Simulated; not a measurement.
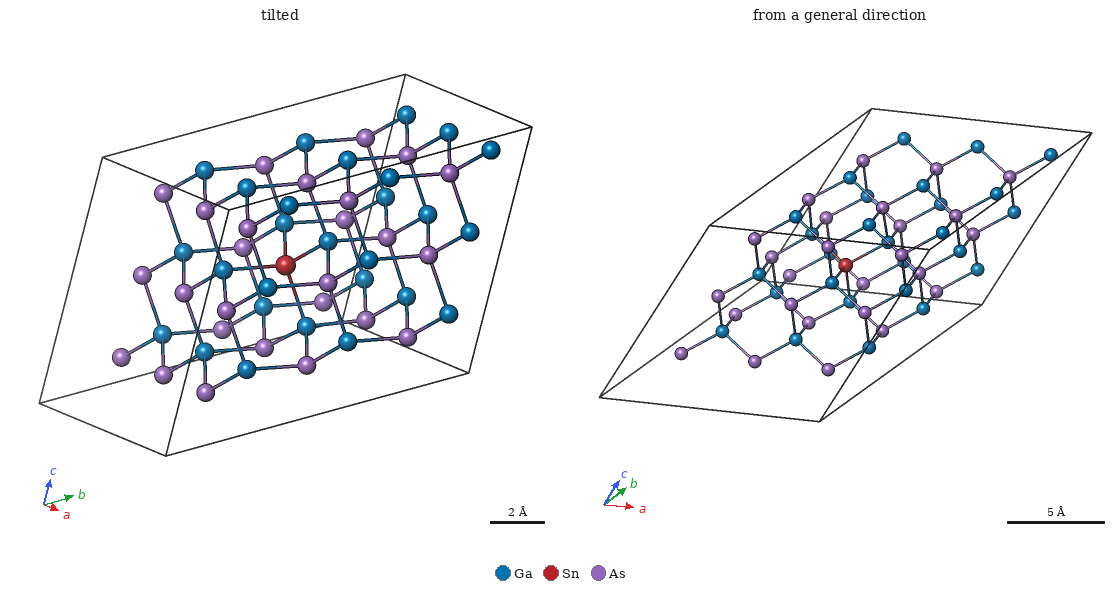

This ball-and-stick model is shown slightly off an axis and from a general direction. The lines enclose the supercell; boundary atoms appear with their images. The host is GaAs, in a cell of 54 sites, and the cell is neutral.

> Identify the point defect.

Tin on an arsenic site (a substitutional impurity). It is bonded to four Ga in a tetrahedral arrangement at about 2.5 Å.

Setup: unnamed code, DFT LDA, scalar-relativistic, plane waves, PAW; plane waves up to 420 eV, a 2×2×2 sampling of the Brillouin zone, Gaussian smearing of 0.02 eV, collinear spins.

> Is there a net moment in the defective cell?

No net moment in this solution; with an odd number of electrons that comes from partly filled bands.

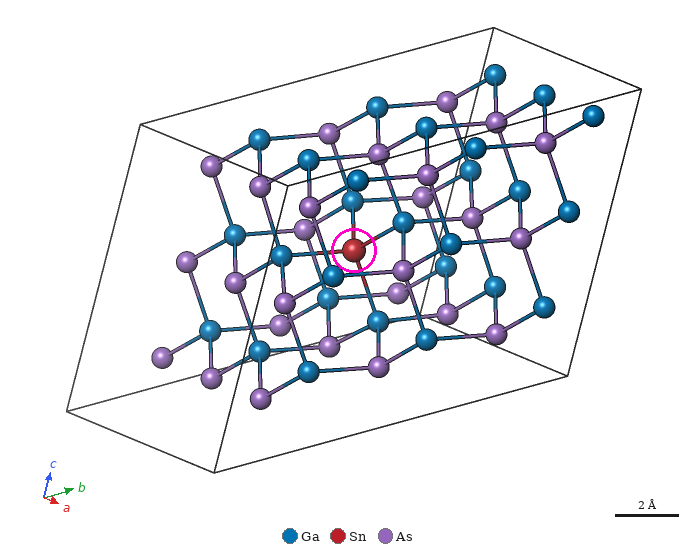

The same cell with a ring at the defect's site.

The atoms were relaxed in the host's cell with the program, DFT LDA, scalar-relativistic, plane waves, PAW.

The LDA relaxation behind this (54 atoms in its input) took 12 min on 8 threads of Intel Xeon Platinum 8375C (Ice Lake), with a peak memory of 15 GiB. The machine was shared, and the program was a development build.
